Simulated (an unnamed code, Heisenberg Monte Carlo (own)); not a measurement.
# CrO2: checking a spin model with pencil and paper

Given the computed couplings of CrO2, work out by hand what they imply, and check the program's own numbers.

Calculated with the unnamed code; PBE with U = 3.5 eV on Cr d; plane-wave spin-polarised DFT, collinear, default PAW files, exchange couplings from one run's states.

Experimental background.

For CrO2, rutile (literature value), “Atomic multiplet and charge-transfer screening effects in 1s and 2p core-level X-ray photoelectron spectra of early 3d transition-metal oxides” (2024, arxiv:2401.13951) quotes earlier work: ordering temperature (Curie temperature (approximate)) about 390 K [Literature value cited in passing in the methods part].

**1. The structure**

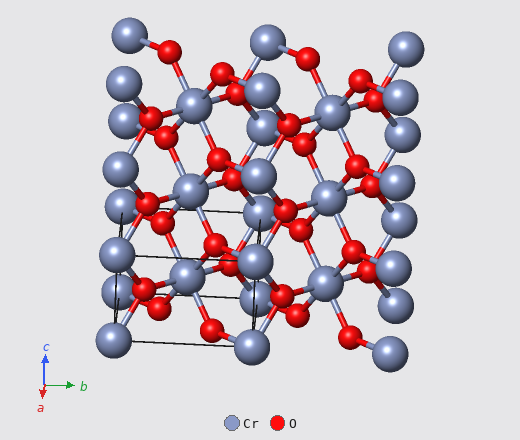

The cell as given, slightly off an axis (chromium light blue, oxygen red). 1×2×3 cells are drawn. Some periodic images of atoms are drawn too.

**2. What the run gave**

File input.yaml:

```yaml
crystal:
  lattice:
    - [4.421, 0.0, 0.0]
    - [0.0, 4.421, 0.0]
    - [0.0, 0.0, 2.917]
  atoms:
    - { symbol: Cr, position: [0.0, 0.0, 0.0], spin: 2.0 }
    - { symbol: Cr, position: [0.5, 0.5, 0.5], spin: 2.0 }
    - { symbol: O, position: [0.301, 0.301, 0.0] }
    - { symbol: O, position: [0.199, 0.801, 0.5] }
    - { symbol: O, position: [0.699, 0.699, 0.0] }
    - { symbol: O, position: [0.801, 0.199, 0.5] }
magnetization:
  spin_polarized: true
kpoints:
  mp_grid: { grid: [8, 8, 10] }
  band_path:
    path:
      - [0.0, 0.0, 0.0]
      - [0.0, 0.5, 0.0]
      - [0.5, 0.5, 0.0]
      - [0.0, 0.0, 0.0]
      - [0.0, 0.0, 0.5]
      - [0.0, 0.5, 0.5]
      - [0.5, 0.5, 0.5]
    npoints: 11
hamiltonian:
  xc: pbe
  hubbard:
    sites: [{ species: Cr, l: d, u_eff: 3.5, starting_ns: occupation_matrices }]
scf:
  occupations: { method: fermi_dirac, width: 0.1 }
  lower_state_search: "off"
output:
  write_bands: true
  eigenstates:
    nscf_kmesh: { grid: [10, 10, 14] }
    top_band: c52
    exchange_couplings: { magnetic: [{ species: Cr }] }
checkpoint:
  read: ground.run
```

The run is started by

```sh
> dft run input.yaml --threads 4 --pin off --max-ram 8192MiB --backend cpu --events-out ev --progress --plain --runs-dir out
```

Numbers of over 12 decimals in the logs are rounded to 6 here.

The log of the run:

```text
[...]
k-point 1 ↑: bands = [... 22 lower, 8.0988, 8.5638, 8.6683, 9.2712, 10.0023, 10.0023, 10.2988, 11.5385, ... 5 higher]
  k-point 2 ↑: bands = [... 22 lower, 7.7270, 8.5928, 8.7070, 9.2020, 10.0437, 10.3761, 10.3761, 11.3720, ... 5 higher]
  k-point 89 ↓: bands = [... 22 lower, 9.0927, 9.0927, 13.4100, 13.4100, 13.9927, 13.9927, 14.4634, 14.4634, ... 5 higher]
Occupation matrices written to <dir>
[key lines of the parts left out:]
SCF converged after 13 iterations
Magnetization: 4.0000 μB (28.0000 up, 24.0000 down)
Free energy (F): -9021.042601 eV
Fermi energy:    10.375369 eV
```

It took 31 min on 4 threads of Arm Neoverse V2, shared host; peak memory 2.4 GiB.

This run about the ferromagnetic state, at constrained moments, gave the couplings below. The convention is E = −Σ J_ij e_i·e_j over ordered pairs of unit vectors, so every pair counts twice and J > 0 favours parallel moments. The Cr atoms that carry the moments see the same couplings, so one of them stands for all; s is +1 for neighbours whose moment is parallel in this state and −1 for opposed ones.

```csv
distance (Å),neighbours z,s,J (meV)
2.92,2,+1,17.4
3.45,8,+1,14.3
4.42,4,+1,1.41
5.30,8,+1,0.834
5.38,8,+1,-0.127
```

Shells beyond 5.38 Å are left out: from this cut on the running sum stays, over the next shells, within 2.5 % of the sum out to 10.7 Å, so closeness to the program's value is partly built in; the exercise shows the formula.

**3. Mean-field temperature**

Replace the neighbours of one spin by their thermal mean, ⟨e_j⟩ = s_j m ẑ. Since each pair enters the energy twice, the spin feels E = −h e_z with h = 2 J₀ m and J₀ = Σ z s J. A classical unit vector in this field has m = L(h/k_BT), and the Langevin function starts as L(x) ≈ x/3. A solution with m ≠ 0 first appears where 2 J₀/(3 k_BT) = 1.

| distance (Å) | z × s × J | term (meV) | running J₀ (meV) | 2 J₀/3k_B (K) |
| --- | --- | --- | --- | --- |
| 2.92 | 2 × (+1) × (17.4) | 34.8 | 34.8 | 269 |
| 3.45 | 8 × (+1) × (14.3) | 114 | 149 | 1154 |
| 4.42 | 4 × (+1) × (1.41) | 5.64 | 155 | 1198 |
| 5.30 | 8 × (+1) × (0.834) | 6.67 | 162 | 1250 |
| 5.38 | 8 × (+1) × (-0.127) | -1.02 | 160 | 1242 |

With k_B = 0.08617 meV/K: T = 2 × 160.5 / (3 × 0.08617) = 1242 K. The program, summing all shells, gives 1214 K.

**4. Energies of other orders**

The energy of a collinear order is −Σ z s J a spin, with the signs s of that order. Summed by program over every pair out to 10.7 Å, against the free energies of self-consistent runs at a smearing of 0.1 eV (meV a magnetic atom, above «ferro ++»; q in fractions of the reciprocal vectors of the smallest cell):

| typed order | from the couplings | self-consistent | largest moment (μB) |
| --- | --- | --- | --- |
| antiferro q=(0,1/2,0) +−+− | 121 | 133 | 1.90 |
| antiferro q=(1/2,1/2,1/2) +−+− | 194 | 201 | 1.81 |
| antiferro q=(0,1/2,1/2) +−+− | 191 | 204 | 1.81 |
| antiferro q=(0,0,1/2) +−+− | 196 | 208 | 1.82 |
| antiferro +− | 227 | 271 | 1.73 |

**5. Summary of results**

| Quantity | Value |
| --- | --- |
| J₀ from the table | 160 meV |
| mean-field temperature by hand | 1242 K |
| mean-field temperature of the program | 1214 K |

The table gives J₀ = 160 meV and a mean-field temperature of 1242 K, 2.3 % from the program's value. Summed by distance, the neighbours at 3.45 Å support the order most, with 114 meV. The couplings miss the energies of the other orders by up to 17 %; leaving out the last 1 Å of pairs moves the sums by up to 0.272 meV. Fluctuations lower the estimate: 890 K by Tyablikov, 910 K by Monte Carlo (own code), smoothed heat-capacity peak and 1000 K by its susceptibility peak, against 1214 K in mean field. Possible causes of the miss against experiment: the U used is a customary value.

**Limits.** The temperatures are classical; quantum spins would order higher and widen every miss. On simple test lattices, Monte Carlo cells of this size put the heat-capacity peak about 5 % under the transition. This exercise is set only for crystals whose listed pairs give the program's mean-field value within 4 %, so that agreement is no test of the method. Temperatures are for classical spins of fixed length. The cell is a database entry; whether it is the phase that this substance takes at low temperature was not checked, so the results belong to this structure alone. The program's own search for lower states was off in the run that this rests on. This state has no gap, for one spin at least. Whether the real crystal is a metal was not checked: correlation or a distortion that this level or cell lacks can open a gap in such compounds, and a U can create order in a metal.

Computed beside measured:

| quantity | measured | mean field, by hand | Tyablikov | Monte Carlo (own code), smoothed heat-capacity peak | its susceptibility peak |
| --- | --- | --- | --- | --- | --- |
| ordering temperature (K) | 390 | 1242 (+218.4 %) | 890 (+128.3 %) | 910 (+133.2 %) | 1000 (+156.5 %) |

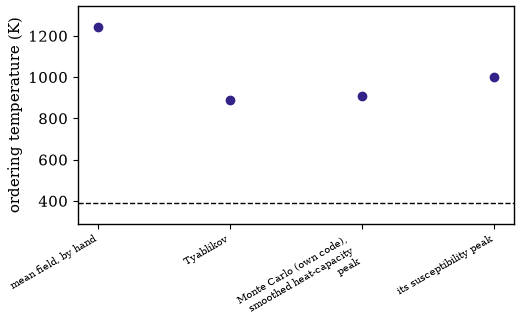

The ordering temperature by level; the dashed line is the measured value.

Measured values from arxiv:2401.13951 (2024).

Verdict: For the ordering temperature, of the levels listed nearest comes Tyablikov (+128.3 %, a clear miss) and farthest mean field, by hand (+218.4 %, a clear miss). No cell relaxation is part of this session.

[Logs and program files are shortened in this print: banners, set-up blocks, solver, clock and traceback lines can be left out without a mark of their own.]

[Logs are printed without paths, hosts, clocks, repeated set-up lines and the standing remarks that a program may print on its own settings, such as how far it seeks lower states.]

[Hosts, paths, dates, database ids (printed as entryN), source tags and the programs' standing remarks are cut or masked in the printed files.]

[Where a cell is said to come from a database of computed structures, the database is the Materials Project.]
